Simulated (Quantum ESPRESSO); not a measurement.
**BN (P6_3/mmc): from the cell to the phonon bands**

Wanted: phonon bands, density of states and zone-centre response of BN (P6_3/mmc).

Calculated with Quantum ESPRESSO 7.5; DFT LDA, scalar-relativistic, plane waves, PseudoDojo norm-conserving pseudopotentials.

The database entry behind the starting cell differs from later determinations by our own check (about 0.3 % short, minor phase), so it need not match the best structure at ambient conditions.

**1. The starting structure**

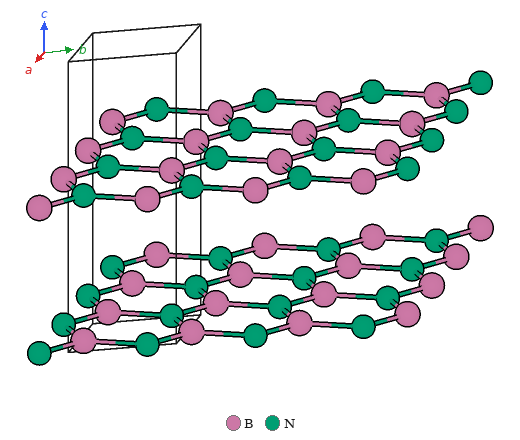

The cell as given, slightly off an axis (boron pink, nitrogen teal). 4×4×1 cells are drawn.

**2. A first look**

Before anything dear is run, a loose run with smearing shows whether this is a metal and how far the cell is from rest.

The input, probe.in:

```
 &control
    calculation='scf',
    prefix='x',
    outdir='./tmp',
    pseudo_dir='./pseudo',
    tprnfor=.true.,
    tstress=.true.,
    verbosity='high',
 /
 &system
    ibrav=0,
    nat=4,
    ntyp=2,
    ecutwfc=84.0,
    occupations='smearing',
    smearing='gaussian',
    degauss=0.01,
 /
 &electrons
    conv_thr=1.0d-07,
    mixing_beta=0.7,
    electron_maxstep=100,
 /
ATOMIC_SPECIES
 B      10.8100  B.upf
 N      14.0070  N.upf
CELL_PARAMETERS angstrom
     2.498240000    0.000000000    0.000000000
    -1.249120000    2.163539300    0.000000000
     0.000000000    0.000000000    6.635700000
ATOMIC_POSITIONS crystal
 B      0.333333330   0.666666670   0.250000000
 B      0.666666670   0.333333330   0.750000000
 N      0.333333330   0.666666670   0.750000000
 N      0.666666670   0.333333330   0.250000000
K_POINTS automatic
 9 9 4 0 0 0
```

Command:

```sh
$ OMP_NUM_THREADS=1 mpirun -n 4 pw.x -nk 4 -in probe.in > probe.out
```

What it wrote:

```text
[banners, grids, parts of the stress and lines that vanish by symmetry left out]
Program PWSCF v.7.5
     Message from routine setup:
     using ibrav=0 with symmetry is DISCOURAGED, use correct ibrav instead
[...]
kinetic-energy cutoff     =      84.0000  Ry
     charge density cutoff     =     336.0000  Ry
     scf convergence threshold =      1.0E-07
[...]
Exchange-correlation= SLA  PW   NOGX NOGC
                           (   1   4   0   0   0   0   0)
[...]
24 Sym. Ops., with inversion, found (12 have fractional translation)
[...]
(     0          1          0      )
                  (     0          0          1      )
[...]
(  0.0000000  1.0000000  0.0000000 )
                  (  0.0000000  0.0000000  1.0000000 )
[...]
(     0         -1          0      )       ( -0.0000000 )
[...]
(  0.0000000  0.0000000  1.0000000 )
[...]
number of k points=    36  Gaussian smearing, width (Ry)=  0.0100
[...]
c_bands:  1 eigenvalues not converged
     c_bands:  1 eigenvalues not converged
[...]
End of self-consistent calculation
[...]
the Fermi energy is     6.6051 ev
!    total energy              =     -53.68538143 Ry
[...]
convergence has been achieved in   9 iterations
[...]
atom    1 type  1   force =     0.00000000    0.00000000   -0.00000000
     atom    2 type  1   force =     0.00000000   -0.00000000   -0.00000000
     atom    3 type  2   force =    -0.00000000   -0.00000000   -0.00000000
     atom    4 type  2   force =    -0.00000000   -0.00000000    0.00000000
[...]
Total force =     0.000000     Total SCF correction =     0.000000
[...]
total   stress  (Ry/bohr**3)                   (kbar)     P=      -28.80
[...]
XML data file, charge density, pseudopotentials, collected wavefunctions

   JOB DONE.
```

It took 7 s on 4 MPI ranks of Arm Neoverse V1, shared host; 28 s of CPU time.

Numbers from this step:

```
volume per atom   : 8.967 Å³
pressure          : -2.880 GPa
gap on the k-mesh : 4.257 eV
```

A gap of 4.3 eV opens on this mesh, so the crystal is taken as an insulator; the start stands at -2.9 GPa.

**3. Relaxing the cell and atoms**

The relaxation runs at a cutoff a fifth above that of the response, since stress converges more slowly with the basis than frequencies do. Forces and stress are brought to rest with tight thresholds.

The input, relax.in:

```
 &control
    calculation='vc-relax',
    prefix='x',
    outdir='./tmp',
    pseudo_dir='./pseudo',
    tprnfor=.true.,
    tstress=.true.,
    forc_conv_thr=2.0d-05,
    etot_conv_thr=1.0d-07,
    nstep=40,
 /
 &system
    ibrav=0,
    nat=4,
    ntyp=2,
    ecutwfc=101,
    occupations='fixed',
    nbnd=10,
 /
 &electrons
    conv_thr=1.0d-11,
    mixing_beta=0.7,
    electron_maxstep=100,
 /
 &ions
 /
 &cell
    press_conv_thr=0.2,
 /
ATOMIC_SPECIES
 B      10.8100  B.upf
 N      14.0070  N.upf
CELL_PARAMETERS angstrom
     2.498240000    0.000000000    0.000000000
    -1.249120000    2.163539300    0.000000000
     0.000000000    0.000000000    6.635700000
ATOMIC_POSITIONS crystal
 B      0.333333330   0.666666670   0.250000000
 B      0.666666670   0.333333330   0.750000000
 N      0.333333330   0.666666670   0.750000000
 N      0.666666670   0.333333330   0.250000000
K_POINTS automatic
 12 12 4 0 0 0
```

Command:

```sh
$ OMP_NUM_THREADS=1 mpirun -n 4 pw.x -nk 4 -in relax.in > relax.out
```

What it wrote:

```text
[banners, grids, parts of the stress and lines that vanish by symmetry left out]
[banner, memory and clock lines left out]
Program PWSCF v.7.5

[...]
kinetic-energy cutoff     =     101.0000  Ry
     charge density cutoff     =     404.0000  Ry
     scf convergence threshold =      1.0E-11
[...]
energy convergence thresh.=      1.0E-07
     force convergence thresh. =      2.0E-05
     press convergence thresh. =      2.0E-01
     Exchange-correlation= SLA  PW   NOGX NOGC
                           (   1   4   0   0   0   0   0)
[...]
24 Sym. Ops., with inversion, found (12 have fractional translation)
[...]
number of k points=    57
[...]
End of self-consistent calculation
[...]
highest occupied, lowest unoccupied level (ev):     4.4934    8.6220
!    total energy              =     -53.68541976 Ry
[...]
convergence has been achieved in  18 iterations
[...]
atom    1 type  1   force =    -0.00000000   -0.00000000   -0.00000000
     atom    2 type  1   force =    -0.00000000    0.00000000    0.00000000
     atom    3 type  2   force =     0.00000000    0.00000000    0.00000000
     atom    4 type  2   force =     0.00000000   -0.00000000   -0.00000000
     Total force =     0.000000     Total SCF correction =     0.000000
[...]
total   stress  (Ry/bohr**3)                   (kbar)     P=      -29.03
[...]
number of bfgs steps    =   0
[...]
CELL_PARAMETERS (angstrom)
[...]
ATOMIC_POSITIONS (crystal)
B                0.3333333300        0.6666666700        0.2500000000
B                0.6666666700        0.3333333300        0.7500000000
N                0.3333333300        0.6666666700        0.7500000000
N                0.6666666700        0.3333333300        0.2500000000
[...]
New effective cutoffs (rho, wfc):  409.48  102.39
[...]
End of self-consistent calculation
[...]
highest occupied, lowest unoccupied level (ev):     4.6269    8.7862
!    total energy              =     -53.68549266 Ry
[...]
convergence has been achieved in  10 iterations
[...]
atom    1 type  1   force =    -0.00000000   -0.00000000   -0.00000000
     atom    2 type  1   force =     0.00000000    0.00000000    0.00000000
     atom    3 type  2   force =    -0.00000000    0.00000000   -0.00000000
     atom    4 type  2   force =     0.00000000   -0.00000000    0.00000000
     Total force =     0.000000     Total SCF correction =     0.000000
[...]
total   stress  (Ry/bohr**3)                   (kbar)     P=       22.11
[...]
number of bfgs steps    =   1
[...]
CELL_PARAMETERS (angstrom)
[...]
ATOMIC_POSITIONS (crystal)
[...]
New effective cutoffs (rho, wfc):  406.87  101.74
[...]
End of self-consistent calculation
[...]
highest occupied, lowest unoccupied level (ev):     4.5752    8.7189
!    total energy              =     -53.68568311 Ry
[...]
convergence has been achieved in  11 iterations
[...]
atom    1 type  1   force =     0.00000000    0.00000000    0.00000000
     atom    2 type  1   force =    -0.00000000   -0.00000000   -0.00000000
     atom    3 type  2   force =     0.00000000    0.00000000    0.00000000
     atom    4 type  2   force =    -0.00000000   -0.00000000   -0.00000000
     Total force =     0.000000     Total SCF correction =     0.000000
[...]
total   stress  (Ry/bohr**3)                   (kbar)     P=       -1.91
[...]
number of bfgs steps    =   6
[...]
highest occupied, lowest unoccupied level (ev):     4.6843    8.8076
!    total energy              =     -53.68575320 Ry
[...]
convergence has been achieved in   8 iterations
[...]
Total force =     0.000000     Total SCF correction =     0.000000
[...]
total   stress  (Ry/bohr**3)                   (kbar)     P=       -1.38
[...]
number of bfgs steps    =   7
[...]
highest occupied, lowest unoccupied level (ev):     4.7501    8.8591
!    total energy              =     -53.68577639 Ry
[...]
convergence has been achieved in   8 iterations
[...]
Total force =     0.000000     Total SCF correction =     0.000000
[...]
total   stress  (Ry/bohr**3)                   (kbar)     P=       -0.80
[...]
number of bfgs steps    =   8
[...]
New effective cutoffs (rho, wfc):  422.30  105.94
[...]
highest occupied, lowest unoccupied level (ev):     4.8418    8.9315
!    total energy              =     -53.68578714 Ry
[...]
convergence has been achieved in   8 iterations
[...]
Total force =     0.000000     Total SCF correction =     0.000000
[...]
total   stress  (Ry/bohr**3)                   (kbar)     P=        0.07
[...]
number of bfgs steps    =   9
[...]
CELL_PARAMETERS (angstrom)
[...]
ATOMIC_POSITIONS (crystal)
[...]
New effective cutoffs (rho, wfc):  421.75  105.80
[...]
End of self-consistent calculation
[...]
highest occupied, lowest unoccupied level (ev):     4.8335    8.9249
!    total energy              =     -53.68578724 Ry
[...]
convergence has been achieved in   6 iterations
[...]
atom    1 type  1   force =     0.00000000    0.00000000   -0.00000000
     atom    2 type  1   force =     0.00000000   -0.00000000    0.00000000
     atom    3 type  2   force =    -0.00000000   -0.00000000   -0.00000000
     atom    4 type  2   force =     0.00000000   -0.00000000    0.00000000
     Total force =     0.000000     Total SCF correction =     0.000000
[...]
total   stress  (Ry/bohr**3)                   (kbar)     P=       -0.00
[...]
bfgs converged in  11 scf cycles and  10 bfgs steps
[...]
End of BFGS Geometry Optimization
     Final enthalpy           =     -53.6857872359 Ry
     File ./tmp/x.bfgs deleted, as requested
[...]
CELL_PARAMETERS (angstrom)
[...]
ATOMIC_POSITIONS (crystal)
[...]
N                0.3333333300        0.6666666700        0.7500000000
N                0.6666666700        0.3333333300        0.2500000000
[...]
Final scf calculation at the relaxed structure.
[...]
kinetic-energy cutoff     =     101.0000  Ry
     charge density cutoff     =     404.0000  Ry
     scf convergence threshold =      1.0E-13
[...]
press convergence thresh. =      2.0E-01
     Exchange-correlation= SLA  PW   NOGX NOGC
                           (   1   4   0   0   0   0   0)
[...]
24 Sym. Ops., with inversion, found (12 have fractional translation)
[...]
number of k points=    57
[...]
c_bands:  1 eigenvalues not converged
     c_bands:  1 eigenvalues not converged
[...]
End of self-consistent calculation
[...]
highest occupied, lowest unoccupied level (ev):     4.8335    8.9249
!    total energy              =     -53.68578148 Ry
[...]
convergence has been achieved in  15 iterations
[...]
atom    1 type  1   force =     0.00000000    0.00000000   -0.00000000
     atom    2 type  1   force =     0.00000000   -0.00000000   -0.00000000
     atom    3 type  2   force =     0.00000000    0.00000000   -0.00000000
     atom    4 type  2   force =    -0.00000000    0.00000000    0.00000000
     Total force =     0.000000     Total SCF correction =     0.000000
[...]
total   stress  (Ry/bohr**3)                   (kbar)     P=       -0.02
[...]
XML data file, charge density, pseudopotentials, collected wavefunctions
```

Run time: 1.8 min. Hardware: 4 MPI ranks; 7.2 min of CPU time.

The steps of the relaxation:

```csv
step,energy less that of the first step (eV),largest force (eV/Å),pressure (GPa),volume (Å³)
1,0.0000,0.0000,-2.90,35.87
2,-0.0010,0.0000,2.21,35.34
3,-0.0036,0.0000,-0.19,35.55
4,-0.0037,0.0000,-0.21,35.51
5,-0.0038,0.0000,-0.21,35.48
6,-0.0040,0.0000,-0.20,35.42
7,-0.0042,0.0000,-0.17,35.34
8,-0.0045,0.0000,-0.14,35.21
9,-0.0049,0.0000,-0.08,35.01
10,-0.0050,0.0000,0.01,34.75
11,-0.0050,0.0000,0.00,34.77
12,-0.0049,0.0000,0.00,34.77
```

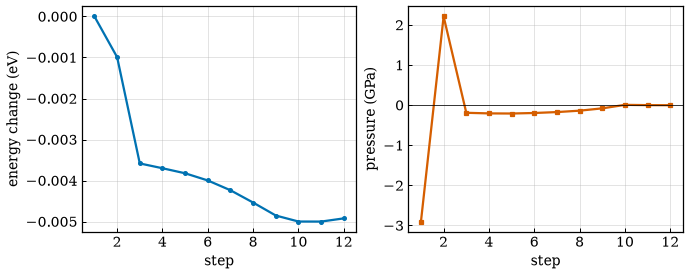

Energy and pressure along the relaxation.

```csv
"conventional cell, symmetrised",before,after,change
a (Å),2.498,2.489,-0.4 %
b (Å),2.498,2.489,-0.4 %
c (Å),6.636,6.481,-2.3 %
volume (Å³/atom),8.97,8.69,-3.0 %
```

The last row of the table of steps is pw.x's closing run on a basis chosen anew for the final cell, so its energy can jump.

This step gave:

| Quantity | Value |
| --- | --- |
| volume per atom | 8.693 Å³ |
| pressure | -0.001667 GPa |
| gap on the k-mesh | 4.091 eV |

The volume changes by -3.0 % from the cell with which this run began.

**4. Self-consistent run for the response**

The response is built on this ground state, so it is converged far tighter than an energy would need. With a gap, occupations are fixed, which also allows the response to an electric field.

The input, scf.in:

```
 &control
    calculation='scf',
    prefix='x',
    outdir='./tmp',
    pseudo_dir='./pseudo',
    tprnfor=.true.,
    tstress=.true.,
 /
 &system
    ibrav=0,
    nat=4,
    ntyp=2,
    ecutwfc=84.0,
    occupations='fixed',
    nbnd=10,
 /
 &electrons
    conv_thr=1.0d-12,
    mixing_beta=0.7,
    electron_maxstep=100,
 /
ATOMIC_SPECIES
 B      10.8100  B.upf
 N      14.0070  N.upf
CELL_PARAMETERS angstrom
     2.489074170    0.000000000    0.000000000
    -1.244537085    2.155601464    0.000000000
     0.000000000    0.000000000    6.480828874
ATOMIC_POSITIONS crystal
 B      0.333333333   0.666666667   0.250000000
 B      0.666666667   0.333333333   0.750000000
 N      0.333333333   0.666666667   0.750000000
 N      0.666666667   0.333333333   0.250000000
K_POINTS automatic
 12 12 4 0 0 0
```

Command:

```sh
$ OMP_NUM_THREADS=1 mpirun -n 4 pw.x -nk 4 -in scf.in > scf.out
```

What it wrote:

```text
[banners, grids, parts of the stress and lines that vanish by symmetry left out]
[banner, memory and clock lines left out]
Program PWSCF v.7.5

[...]
kinetic-energy cutoff     =      84.0000  Ry
     charge density cutoff     =     336.0000  Ry
     scf convergence threshold =      1.0E-12
[...]
Exchange-correlation= SLA  PW   NOGX NOGC
                           (   1   4   0   0   0   0   0)
[...]
24 Sym. Ops., with inversion, found (12 have fractional translation)
[...]
number of k points=    57
[...]
End of self-consistent calculation
[...]
highest occupied, lowest unoccupied level (ev):     4.8335    8.9249
!    total energy              =     -53.68574315 Ry
[...]
convergence has been achieved in  18 iterations
[...]
atom    1 type  1   force =     0.00000000    0.00000000    0.00000000
     atom    2 type  1   force =    -0.00000000   -0.00000000    0.00000000
     atom    3 type  2   force =    -0.00000000   -0.00000000    0.00000000
     atom    4 type  2   force =     0.00000000    0.00000000    0.00000000
     Total force =     0.000000     Total SCF correction =     0.000000
[...]
total   stress  (Ry/bohr**3)                   (kbar)     P=       -0.06
[...]
XML data file, charge density, pseudopotentials, collected wavefunctions
```

The job ended after 14 s (4 MPI ranks).

This step gave:

| Item | Value |
| --- | --- |
| pressure | -0.005667 GPa |

The cell stands at -0.0057 GPa, close enough for phonons.

(Continued in part 2 of 3.)

[Host names and launcher messages were left out of these logs when they were recorded.]

[Logs are printed without paths, hosts, clocks, repeated set-up lines and the standing remarks that a program may print on its own settings, such as how far it seeks lower states.]

[Hosts, paths, dates, database ids (printed as entryN), source tags and the programs' standing remarks are cut or masked in the printed files.]
